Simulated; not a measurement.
# V_N-Pt_Ga (0) in a 54-atom cell of GaN (F-43m)

Wanted: the geometry of V_N-Pt_Ga at charge 0 in GaN (F-43m), and the states that it brings. We take a cell of 54 host atoms with 1 site emptied and Pt put on another atom's site.

Program: an electronic-structure code. Level of theory: plane-wave PAW DFT, r2SCAN; relaxation and single points of a defect supercell. Results are calculated unless marked as measured.

**1. Starting point**

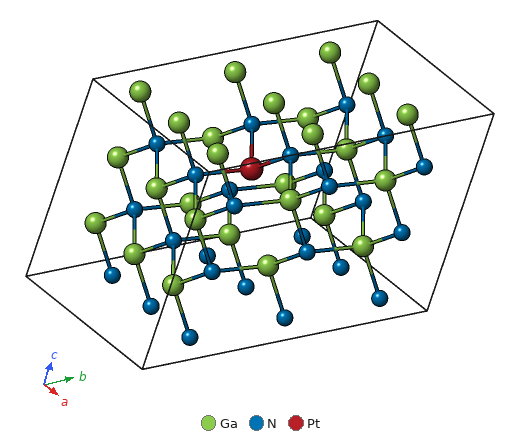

Start, viewed slightly off an axis; gallium green, nitrogen blue, platinum red.

The cell holds 53 atoms: 26 Ga, 26 N and 1 Pt. Its edges and angles: a = 9.542 Å, b = 9.542 Å, c = 9.542 Å, α = 60.0°, β = 60.0°, γ = 60.0°. It derives from GaN (space group F-43m). Nearest the centre at fractional (0.375, 0.375, 0.542): Pt28 at 0.97 Å, N24 at 2.45 Å, Ga44 at 2.45 Å, Ga32 at 2.45 Å, Ga27 at 2.45 Å, N12 at 2.45 Å, N29 at 2.45 Å, Ga46 at 3.33 Å.

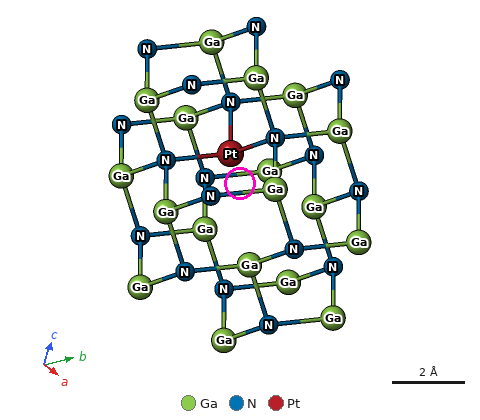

The atoms within 5 Å of the centre. A ring marks the centre wherever it is empty.

Coordinates:

```xyz
53
Lattice="0.0000 6.7473 6.7473 6.7473 0.0000 6.7473 6.7473 6.7473 0.0000" Properties=species:S:1:pos:R:3 pbc="T T T"
Ga    0.0000    0.0000    0.0000
N     1.1245    1.1245    1.1245
Ga    2.2491    2.2491    0.0000
N     3.3736    3.3736    1.1245
Ga    4.4982    4.4982    0.0000
N     5.6227    5.6227    1.1245
Ga    2.2491    0.0000    2.2491
N     3.3736    1.1245    3.3736
Ga    4.4982    2.2491    2.2491
N     5.6227    3.3736    3.3736
Ga    6.7473    4.4982    2.2491
N     7.8718    5.6227    3.3736
Ga    4.4982    0.0000    4.4982
N     5.6227    1.1245    5.6227
Ga    6.7473    2.2491    4.4982
N     7.8718    3.3736    5.6227
Ga    8.9964    4.4982    4.4982
N    10.1209    5.6227    5.6227
Ga    0.0000    2.2491    2.2491
N     1.1245    3.3736    3.3736
Ga    2.2491    4.4982    2.2491
N     3.3736    5.6227    3.3736
Ga    4.4982    6.7473    2.2491
N     5.6227    7.8718    3.3736
Ga    2.2491    2.2491    4.4982
N     3.3736    3.3736    5.6227
Ga    4.4982    4.4982    4.4982
Pt    6.7473    6.7473    4.4982
N     7.8718    7.8718    5.6227
Ga    4.4982    2.2491    6.7473
N     5.6227    3.3736    7.8718
Ga    6.7473    4.4982    6.7473
N     7.8718    5.6227    7.8718
Ga    8.9964    6.7473    6.7473
N    10.1209    7.8718    7.8718
Ga    0.0000    4.4982    4.4982
N     1.1245    5.6227    5.6227
Ga    2.2491    6.7473    4.4982
N     3.3736    7.8718    5.6227
Ga    4.4982    8.9964    4.4982
N     5.6227   10.1209    5.6227
Ga    2.2491    4.4982    6.7473
N     3.3736    5.6227    7.8718
Ga    4.4982    6.7473    6.7473
N     5.6227    7.8718    7.8718
Ga    6.7473    8.9964    6.7473
N     7.8718   10.1209    7.8718
Ga    4.4982    4.4982    8.9964
N     5.6227    5.6227   10.1209
Ga    6.7473    6.7473    8.9964
N     7.8718    7.8718   10.1209
Ga    8.9964    8.9964    8.9964
N    10.1209   10.1209   10.1209
```

Screening for the image-charge correction: ε∞ = 6.00, ε0 = 10.56, computed on the host (DFPT, PBEsol, on the r2SCAN cell), and a cell off the functional's own equilibrium shifts the ionic part.

The cell's shortest repeat is 9.5 Å.

The total moment is held at 2 μB.

**2. Relaxation, r2SCAN**

Each atom starts 0.05 Å or so off its site in a random direction: a symmetric start keeps its symmetry, and would miss off-centre moves and Jahn–Teller distortions. Forces are taken on a 2×2×2 shifted mesh. The moment is locked at 2 μB to get this spin state; other moments, where tried, are runs of their own.

The input, q0_M2.relax/input.yaml:

```yaml
crystal:
  lattice:
    - [0.0, 6.74729083, 6.74729083]
    - [6.74729083, 0.0, 6.74729083]
    - [6.74729083, 6.74729083, 0.0]
  atoms:
    - { symbol: Ga, position: [0.0, 0.0, 0.0] }
    - { symbol: "N", position: [0.08333333, 0.08333333, 0.08333333] }
    - { symbol: Ga, position: [0.0, 0.0, 0.33333333] }
    - { symbol: "N", position: [0.08333333, 0.08333333, 0.41666667] }
    - { symbol: Ga, position: [0.0, 0.0, 0.66666667] }
    - { symbol: "N", position: [0.08333333, 0.08333333, 0.75] }
    - { symbol: Ga, position: [0.0, 0.33333333, 0.0] }
    - { symbol: "N", position: [0.08333333, 0.41666667, 0.08333333] }
    - { symbol: Ga, position: [0.0, 0.33333333, 0.33333333] }
    - { symbol: "N", position: [0.08333333, 0.41666667, 0.41666667] }
    - { symbol: Ga, position: [0.0, 0.33333333, 0.66666667] }
    - { symbol: "N", position: [0.08333333, 0.41666667, 0.75] }
    - { symbol: Ga, position: [0.0, 0.66666667, 0.0] }
    - { symbol: "N", position: [0.08333333, 0.75, 0.08333333] }
    - { symbol: Ga, position: [0.0, 0.66666667, 0.33333333] }
    - { symbol: "N", position: [0.08333333, 0.75, 0.41666667] }
    - { symbol: Ga, position: [0.0, 0.66666667, 0.66666667] }
    - { symbol: "N", position: [0.08333333, 0.75, 0.75] }
    - { symbol: Ga, position: [0.33333333, 0.0, 0.0] }
    - { symbol: "N", position: [0.41666667, 0.08333333, 0.08333333] }
    - { symbol: Ga, position: [0.33333333, 0.0, 0.33333333] }
    - { symbol: "N", position: [0.41666667, 0.08333333, 0.41666667] }
    - { symbol: Ga, position: [0.33333333, 0.0, 0.66666667] }
    - { symbol: "N", position: [0.41666667, 0.08333333, 0.75] }
    - { symbol: Ga, position: [0.33333333, 0.33333333, 0.0] }
    - { symbol: "N", position: [0.41666667, 0.41666667, 0.08333333] }
    - { symbol: Ga, position: [0.33333333, 0.33333333, 0.33333333] }
    - { symbol: Pt, position: [0.33333333, 0.33333333, 0.66666667] }
    - { symbol: "N", position: [0.41666667, 0.41666667, 0.75] }
    - { symbol: Ga, position: [0.33333333, 0.66666667, 0.0] }
    - { symbol: "N", position: [0.41666667, 0.75, 0.08333333] }
    - { symbol: Ga, position: [0.33333333, 0.66666667, 0.33333333] }
    - { symbol: "N", position: [0.41666667, 0.75, 0.41666667] }
    - { symbol: Ga, position: [0.33333333, 0.66666667, 0.66666667] }
    - { symbol: "N", position: [0.41666667, 0.75, 0.75] }
    - { symbol: Ga, position: [0.66666667, 0.0, 0.0] }
    - { symbol: "N", position: [0.75, 0.08333333, 0.08333333] }
    - { symbol: Ga, position: [0.66666667, 0.0, 0.33333333] }
    - { symbol: "N", position: [0.75, 0.08333333, 0.41666667] }
    - { symbol: Ga, position: [0.66666667, 0.0, 0.66666667] }
    - { symbol: "N", position: [0.75, 0.08333333, 0.75] }
    - { symbol: Ga, position: [0.66666667, 0.33333333, 0.0] }
    - { symbol: "N", position: [0.75, 0.41666667, 0.08333333] }
    - { symbol: Ga, position: [0.66666667, 0.33333333, 0.33333333] }
    - { symbol: "N", position: [0.75, 0.41666667, 0.41666667] }
    - { symbol: Ga, position: [0.66666667, 0.33333333, 0.66666667] }
    - { symbol: "N", position: [0.75, 0.41666667, 0.75] }
    - { symbol: Ga, position: [0.66666667, 0.66666667, 0.0] }
    - { symbol: "N", position: [0.75, 0.75, 0.08333333] }
    - { symbol: Ga, position: [0.66666667, 0.66666667, 0.33333333] }
    - { symbol: "N", position: [0.75, 0.75, 0.41666667] }
    - { symbol: Ga, position: [0.66666667, 0.66666667, 0.66666667] }
    - { symbol: "N", position: [0.75, 0.75, 0.75] }
  host:
    repeats: [3, 3, 3]
    atoms:
      - { symbol: Ga, position: [0.0, 0.0, 0.0] }
      - { symbol: "N", position: [0.25, 0.25, 0.25] }
basis:
  ecutwfc: 500
  xc_grid: 2
hamiltonian:
  xc: r2scan
  pseudopotentials: { kind: paw, paw: { folder: soft_1 } }
kpoints:
  mp_grid: { grid: [2, 2, 2], shift: [0.5, 0.5, 0.5] }
magnetization:
  spin_polarized: true
  initial_magnetization: 2
  spin_locking: { lock_magnetization: hard }
scf:
  occupations: { method: fixed }
  max_iter: 80
output:
  forces: true
  charged_corrections:
    epsilon: 6.0
    static_epsilon: 10.56
    defect_position: [0.375, 0.375, 0.541667]
relax:
  f_tol: 0.02
  max_steps: 80
  random_displacement: { amplitude: 0.05, seed: 9720 }
checkpoint:
  write: "../q0_M2.relax.run"
  compress: false
  write_wavefunctions: true
  write_every: 100000
```

Run with:

```sh
$ dft run input.yaml --threads 4 --pin off --max-ram 15073MiB --backend cpu --events-out ev --progress --plain --runs-dir out
```

Numbers of over 12 decimals in the logs are rounded to 6 here.

What it wrote:

```text
[... repeated set-up lines and file paths are left out, and long positions are rounded to six places ...]
Warning: This run holds its total moment fixed (magnetization.spin_locking.lock_magnetization: hard) and mixes its density by anderson or broyden (scf.mixing.algorithm, typed or taken by auto). [...]
Engine: dft, aarch64-unknown-linux-gnu
Pseudopotentials: kind: paw
Pseudopotential: Ga, paw, valence charge 13, recommended cutoff 500 eV (meta_gga), soft_1/Ga.paw
Pseudopotential: N, paw, valence charge 5, recommended cutoff 500 eV (meta_gga), soft_1/N.paw
Pseudopotential: Pt, paw, valence charge 18, recommended cutoff 500 eV (meta_gga), soft_1/Pt.paw
Functional definition: r2SCAN
  parameter k0 = 0.174
  parameter k1 = 0.065
  parameter a1 = 4.9479
  exchange = r2scan_x(k0 = k0, k1 = k1, a1 = a1)
  correlation = r2scan_c
Crystal: 53 atoms, lattice volume = 614.353 Å³
Basis set: ecut = 500 eV, 15593 PW (Γ), exchange–correlation on 144×144×144 points (8 copies of the dense FFT grid, shifted against one another)
Bands: 297, of which v1, the nominal top of the filled ones, is band 243 counted from 1 (242 counted from 0)
Symmetry: 1 space group operations
k-points: 4 of 8 (time reversal used)
Non-local potential: Ga, projectors of the file, l = 0: 2, l = 1: 2, l = 2: 3, l = 3: 1
Non-local potential: N, projectors of the file, l = 0: 2, l = 1: 2, l = 2: 1
Non-local potential: Pt, projectors of the file, l = 0: 3, l = 1: 2, l = 2: 2, l = 3: 1
PAW form: soft (Blöchl's): semilocal exchange-correlation on the pseudo side does not see the compensation charge
PAW frozen core: Ga, regenerated for the run's functional (the file was generated under x = pbe(κ = 0.804, μ = 0.219515), c = pbe(β = 0.066725))
PAW frozen core: N, regenerated for the run's functional (the file was generated under x = pbe(κ = 0.804, μ = 0.219515), c = pbe(β = 0.066725))
PAW frozen core: Pt, regenerated for the run's functional (the file was generated under x = pbe(κ = 0.804, μ = 0.219515), c = pbe(β = 0.066725))
PAW one-centre angular grid: Ga, 590 points (default); XC on 160 Gauss nodes
PAW one-centre angular grid: N, 302 points (default); XC on 160 Gauss nodes
PAW one-centre angular grid: Pt, 590 points (default); XC on 160 Gauss nodes
Initial density: superposition of atomic densities (chi_scale 0.1, normalization cell, long waves kept (reshape's long-wave potential 0.25 eV rms))
Starting moments: Σ|m| = 2 μB on 53 of 53 sites
Initial wavefunctions: pseudopotential atomic-orbital guess
Functional: x = r2scan, c = r2scan; τ floored in thin density (d = 2e-4 eV/Å³)
SCF iter   1: F=—  HF=-121136.548169 eV  |F-HF|=—  |Δ(HF+E_count)|=         —  Δρ=7.42e-2 (↑6.40e-2 ↓7.42e-2)  dr2=1.78e2  dr2_τ=3.12e0  dr2_m=3.04e-1  M=2.000 μB ∫|m|=2.017 μB  β_m=1.20  ethr=3.10e-3  ⟨swp⟩=4.8  Hψ=6322  notcnv=0  defer=400
preconditioner: auto → Resta (q_TF=auto, 2.624 Å⁻¹)  ε∞=4.4  [insulator: Δε(μ)=0.071 eV  Ē_g=17.655 eV  n_scr=168 (ndim 8)  ℏωp=32.8 eV  f_vac=0.000  ε∞_Penn≈4.4]
spin=Collinear: Resta preconditioning applied to the charge; magnetization (m = ρ↑ − ρ↓) channel mixes plain (no charge-response kernel on spin).
SCF iter   2: F=—  HF=-121118.424475 eV  |F-HF|=—  |Δ(HF+E_count)|=    1.81e1  Δρ=3.82e-2 (↑3.82e-2 ↓3.71e-2)  dr2=2.46e1  dr2_τ=1.60e0  dr2_m=2.59e-1  M=2.000 μB ∫|m|=2.143 μB  β_m=1.20  ethr=3.10e-3  ⟨swp⟩=3.1  Hψ=4653  notcnv=0  defer=412  κ⁻¹=1.0e0(r=1)
SCF iter   3: F=—  HF=-121117.314036 eV  |F-HF|=—  |Δ(HF+E_count)|=    1.11e0  Δρ=2.63e-2 (↑2.62e-2 ↓2.63e-2)  dr2=1.07e1  dr2_τ=4.08e-2  dr2_m=1.81e-2  M=2.000 μB ∫|m|=2.187 μB  β_m=1.20  ethr=3.10e-3  ⟨swp⟩=2.0  Hψ=4562  notcnv=0  defer=414  κ⁻¹=2.7e-2(r=2)
SCF iter   4: F=—  HF=-121116.824333 eV  |F-HF|=—  |Δ(HF+E_count)|=   4.90e-1  Δρ=1.25e-2 (↑1.25e-2 ↓1.21e-2)  dr2=2.09e0  dr2_τ=1.82e-2  dr2_m=1.82e-2  M=2.000 μB ∫|m|=2.224 μB  β_m=1.20  ethr=2.20e-3  ⟨swp⟩=2.0  Hψ=3698  notcnv=0  defer=413  κ⁻¹=5.1e-3(r=3)
SCF iter   5: F=—  HF=-121116.843238 eV  |F-HF|=—  |Δ(HF+E_count)|=   1.89e-2  Δρ=6.02e-3 (↑5.95e-3 ↓6.02e-3)  dr2=5.65e-1  dr2_τ=5.82e-3  dr2_m=1.07e-3  M=2.000 μB ∫|m|=2.150 μB  β_m=1.20  ethr=4.29e-4  ⟨swp⟩=2.0  Hψ=2015  notcnv=0  defer=416  κ⁻¹=1.1e-3(r=4)
SCF iter   6: F=—  HF=-121116.828980 eV  |F-HF|=—  |Δ(HF+E_count)|=   1.43e-2  Δρ=2.03e-3 (↑1.88e-3 ↓2.03e-3)  dr2=6.71e-2  dr2_τ=9.56e-4  dr2_m=1.24e-3  M=2.000 μB ∫|m|=2.118 μB  β_m=1.20  ethr=1.16e-4  ⟨swp⟩=2.4  Hψ=3205  notcnv=0  defer=416  κ⁻¹=2.4e-4(r=5)
SCF iter   7: F=—  HF=-121116.851025 eV  |F-HF|=—  |Δ(HF+E_count)|=   2.20e-2  Δρ=1.53e-3 (↑1.53e-3 ↓1.41e-3)  dr2=2.42e-2  dr2_τ=1.60e-4  dr2_m=1.55e-4  M=2.000 μB ∫|m|=2.126 μB  β_m=1.20  ethr=1.38e-5  ⟨swp⟩=2.4  Hψ=3276  notcnv=0  defer=416  κ⁻¹=3.2e-5(r=6)
SCF iter   8: F=—  HF=-121116.864401 eV  |F-HF|=—  |Δ(HF+E_count)|=   1.34e-2  Δρ=8.41e-4 (↑7.24e-4 ↓8.41e-4)  dr2=6.87e-3  dr2_τ=4.65e-5  dr2_m=1.20e-4  M=2.000 μB ∫|m|=2.134 μB  β_m=1.20  ethr=4.99e-6  ⟨swp⟩=2.1  Hψ=3940  notcnv=0  defer=416  κ⁻¹=1.3e-5(r=7)
SCF iter   9: F=—  HF=-121116.867042 eV  |F-HF|=—  |Δ(HF+E_count)|=   2.64e-3  Δρ=2.15e-4 (↑2.15e-4 ↓1.43e-4)  dr2=6.62e-4  dr2_τ=8.50e-6  dr2_m=3.17e-5  M=2.000 μB ∫|m|=2.132 μB  β_m=1.20  ethr=1.41e-6  ⟨swp⟩=2.4  Hψ=4211  notcnv=0  defer=416  κ⁻¹=2.6e-6(r=8)
[...]
relax step   3: F+E_penalty+E_count = -121119.09903823 eV  Δ(F+E_penalty+E_count) = -7.387e-1 eV  max|allowed force component| = 1.170e0 eV/Å  Δτ_max = 0.1969 Å  (8 SCF iters, dr2 threshold 1.00e-4 eV, accepted)
relax step   4: F+E_penalty+E_count = -121119.43678315 eV  Δ(F+E_penalty+E_count) = -3.377e-1 eV  max|allowed force component| = 6.348e-1 eV/Å  Δτ_max = 0.1906 Å  (8 SCF iters, dr2 threshold 1.00e-4 eV, accepted)
relax step   5: F+E_penalty+E_count = -121119.59577986 eV  Δ(F+E_penalty+E_count) = -1.590e-1 eV  max|allowed force component| = 1.484e-1 eV/Å  Δτ_max = 0.1649 Å  (7 SCF iters, dr2 threshold 1.00e-4 eV, accepted)
relax step   6: F+E_penalty+E_count = -121119.60101226 eV  Δ(F+E_penalty+E_count) = -5.232e-3 eV  max|allowed force component| = 4.155e-2 eV/Å  Δτ_max = 0.0322 Å  (9 SCF iters, dr2 threshold 1.38e-6 eV, accepted)
[...]
relax step   7: F+E_penalty+E_count = -121119.60157528 eV  Δ(F+E_penalty+E_count) = -5.630e-4 eV  max|allowed force component| = 1.595e-2 eV/Å  Δτ_max = 0.0085 Å  (10 SCF iters, accepted)
NSCF: frozen V_eff on 4 k-points
the band table was solved once a step of the walk had ended and its energy, with any forces and stress, was formed, with the checks that follow a solve (9128 applications of the Hamiltonian). They found nothing against the state; [...]
iter 1 solved again at ethr=2.02e-12 eV; its pass at ethr=3.10e-3 eV (dr2=9.80e-9 eV) is discarded
SCF iter   1: F=—  HF=-121119.601575 eV  |F-HF|=—  |Δ(HF+E_count)|=         —  Δρ=7.58e-7 (↑7.19e-7 ↓7.58e-7)  dr2=9.78e-9  dr2_τ=1.11e-10  dr2_m=3.09e-10  M=2.000 μB ∫|m|=2.233 μB  β_m=1.20  ethr=2.02e-12  ⟨swp⟩=2.0  Hψ=7966  notcnv=0
SCF iter   2: F=-121119.601575 eV  HF=-121119.601575 eV  |F-HF|=7.77e-9  |Δ(HF+E_count)|=   7.79e-9  Δρ=5.04e-7 (↑5.04e-7 ↓5.00e-7)  dr2=4.81e-9  dr2_τ=3.89e-11  dr2_m=3.93e-11  M=2.000 μB ∫|m|=2.233 μB  ethr=2.01e-12  ⟨swp⟩=2.8  Hψ=4358  notcnv=0
SCF 8 converged in 2 iterations: F = -121119.601575 eV  dr2 = 4.81e-9
NSCF: frozen V_eff on 4 k-points
the band table was solved once a step of the walk had ended and its energy, with any forces and stress, was formed, with the checks that follow a solve (7081 applications of the Hamiltonian). They found nothing against the state; [...]
SCF converged after 2 iterations
Stability not checked: this state was not tested for a lower state beside it, because the mixer in use, unlike msr1, does not test its closes by its own steps (another_mixer; see scf.mixing.algorithm and scf.lower_state_search)
Magnetization: 2.0000 μB (244.0000 up, 242.0000 down)
Absolute magnetization: 2.2356 μB (∫|ρ↑−ρ↓|, with the PAW one-centre terms)
Spin contamination: 0.0138 ħ² per cell (⟨S²⟩ above its minimum at these occupations)
Per-site moments (μB) at R_I (Å): [(5.014129883100564e-5, 0.803122), (0.00115724, 0.800499), (0.00165048, 0.800499), [... 50 left out ...]
Free energy (F): -121119.601575 eV
Harris-Foulkes:  -121119.601575 eV  (|F-HF|=7.77e-9)
Internal energy: -121119.601575 eV  (E = F + TS)
E sigma→0 (E₀):  -121119.601575 eV
Fermi energy:    9.927128 (↑ 9.830007, ↓ 9.927128) eV
--- Per-component energies (eV) ---
  E_band       = -706.719494
  E_kinetic    = 6839.456596
  E_local      = -38764.324154  (includes V_loc(G=0)·N_el)
  E_nonlocal   = -1176.187484
  E_hartree    = 24093.128289
  E_xc         = -3228.655142
  E_vxc        = -3935.584418  (∫ρ·V_xc dr)
  E_paw        = -65179.913434  (= ΣΔE_a)
  E_vpaw       = -12074.935383  (= ΣTr[D̂ρ^β])
  E_aug_tail   = 0.001188  (compensation charges beyond the density's cutoff)
  E_vtau       = 218.596606  (kinetic-family band-sum trace: ∫τ·v_τ [+ j·A + Jᵃ·Aᵃ] dr)
  E_ewald      = -43685.127434
  E_core_change = -17.980001  (= ΣΔE_core)
  E_smearing   = -0.000000  (= −TS)
  E_closure    = -0.000000  (closes the sum)
  Σ components = -121119.601575   (vs F -121119.601575, Δ=0.00e0)
--- Forces (eV/Å), atoms counted from 1 ---
  atom   1  Ga    -0.00218447    -0.00267020     0.00033334
  atom   2  N      0.00283814     0.00325898     0.00160449
  [... 7 atoms left out ...]
  atom  10  N     -0.00723074    -0.00192508     0.00212232
  atom  11  Ga     0.00754529     0.00651005    -0.00048512
  atom  12  N     -0.01099458     0.00532180     0.00765455
  [... 9 atoms left out ...]
  atom  22  N     -0.00238711    -0.00748913     0.00131012
  [... 1 atom left out ...]
  atom  24  N      0.00242728    -0.01104737     0.00843666
  [... 2 atoms left out ...]
  atom  27  Ga     0.00176034     0.00388044    -0.01104389
  atom  28  Pt    -0.00597166    -0.00692173    -0.01596229
  atom  29  N      0.01054668     0.01007112     0.01402408
  [... 2 atoms left out ...]
  atom  32  Ga     0.00336701     0.00626205    -0.00364826
  [... 11 atoms left out ...]
  atom  44  Ga     0.00896391     0.00297774    -0.00390509
  [... 9 atoms left out ...]
  max |Σ_I F_I| component: 2.42e-3 eV/Å
--- Band table (eV; the first three rows and the last of 8) ---
  k-point 0 ↑: bands = ["-90.0236", "-43.6273", "-43.5939", "-43.5594", [... 289 left out ...] "18.9023", "19.0828", "19.4016", "19.6890"]
  k-point 1 ↑: bands = ["-90.0236", "-43.6273", "-43.5939", "-43.5594", [... 289 left out ...] "18.6572", "18.7863", "19.2266", "19.3136"]
  [... further k-points left out ...]
--- Relaxed structure (7 steps of the walk, 7 accepted, 0 SCFs on fresh bases) ---
  F+E_penalty+E_count = -121119.60157528 eV   max|allowed force component| = 1.595e-2 eV/Å
  atoms:
    - { symbol: Ga, position: [-0.000427, 0.000378, 0.000437] }
    - { symbol: N, position: [0.083275, 0.084077, 0.082992] }
    [... 7 atoms left out ...]
    - { symbol: N, position: [0.080511, 0.417745, 0.417653] }
    - { symbol: Ga, position: [-0.000202, 0.333065, 0.668207] }
    - { symbol: N, position: [0.080194, 0.419418, 0.749147] }
    [... 9 atoms left out ...]
    - { symbol: N, position: [0.416927, 0.081353, 0.417663] }
    [... 1 atom left out ...]
    - { symbol: N, position: [0.418595, 0.080988, 0.749209] }
    [... 2 atoms left out ...]
    - { symbol: Ga, position: [0.330191, 0.331047, 0.341890] }
    - { symbol: Pt, position: [0.361753, 0.362497, 0.581553] }
    - { symbol: N, position: [0.418254, 0.419066, 0.747902] }
    [... 2 atoms left out ...]
    - { symbol: Ga, position: [0.329745, 0.663904, 0.343346] }
    [... 11 atoms left out ...]
    - { symbol: Ga, position: [0.663170, 0.330525, 0.343287] }
    [... 9 atoms left out ...]
```

The job ended after 16 min (4 threads of Arm Neoverse V2, shared host; peak memory 6.1 GiB).

[end of part 1 of 2]

[Logs are printed without paths, hosts, clocks, repeated set-up lines and the standing remarks that a program may print on its own settings, such as how far it seeks lower states.]

[Hosts, paths, dates, database ids (printed as entryN), source tags and the programs' standing remarks are cut or masked in the printed files.]

[A defect's name tells the site on which it was built; relaxed atoms can leave that site.]

[For some hosts the program warned that the k-mesh of the response run may be too coarse for force constants and the static dielectric constant; such warnings are not shown here.]
